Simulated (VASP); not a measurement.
# Band structure of AlN, by element

AlN in the hexagonal space group P6₃mc, a = 3.111 Å and c = 4.978 Å. An LDA calculation by VASP (a plane-wave cutoff of 460 eV and 8 × 8 × 4 k-points). The size of the dots shows how much of each state lies on each element, as shares of the weight projected on atoms.

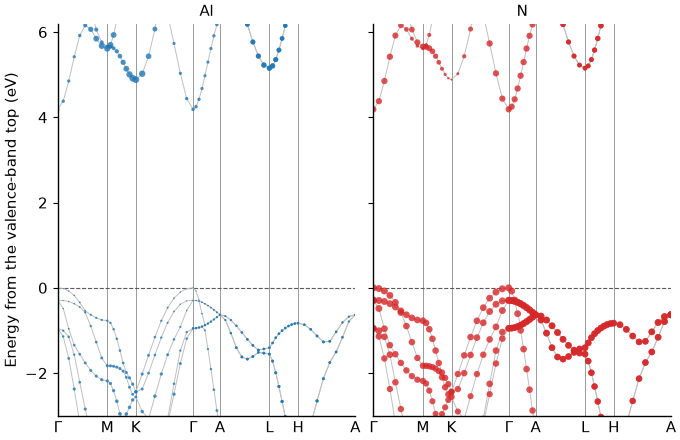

At the valence-band top, at Γ, 97 % of the weight lies on N and 3 % on Al. At the conduction-band bottom, at Γ, 76 % of the weight lies on N and 24 % on Al. Both band edges lie at Γ on this path. The smallest gap on the path, 4.19 eV, is a vertical one to within 0.01 eV. Gaps from LDA tend to fall short of measured ones, often by a third or more.

Run time: 24 s on 4 MPI ranks of AMD EPYC 7R43 (Zen 3), shared host (VASP, SCF and bands, LDA, AlN, 4 atoms, k-mesh 8×8×4, cutoff 460 eV).
